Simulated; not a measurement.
# GaN: how the gap follows the volume

GaN in the cubic space group F4̄3m, with a = 4.549 Å. The volume was set and the cell shape and atoms relaxed; bands by Quantum ESPRESSO with PBE. The gap is that between the band edges, searched over the whole zone.

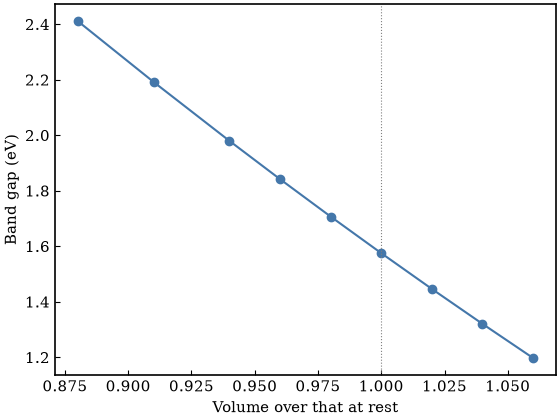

Around the cell at rest the gap narrows as the crystal expands: dE_g/d(ln V) is −6.5 eV, or 38 meV/GPa. The gap is direct, at Γ, at every volume shown. The gap itself is probably too small, as PBE gaps mostly are. GaN usually takes another structure.

Values given without a source come from calculations.

Wall times in the study that this comes from, which may hold more runs than are used here (Quantum ESPRESSO's pw.x, PBE, GaN, 2 atoms, cutoff 84 Ry), all on 4 MPI ranks of Arm Neoverse V2, shared host:

| run | k-mesh | dense mesh | runs | wall time |
| --- | --- | --- | --- | --- |
| SCF | 8×8×8 | – | 11 | 3.3 to 4.7 s each |
| cell relaxation | 8×8×8 | – | 1 | 15 s |
| states at fixed density | 16×16×16 | 16×16×16 | 9 | 8.9 to 11 s each |
| bands at fixed density | – | – | 18 | 3.7 to 9.4 s each |

Each time is that of one step. Some steps read the files of earlier runs, which need not all be listed here.

[This study's Quantum ESPRESSO runs used version 7.5.]
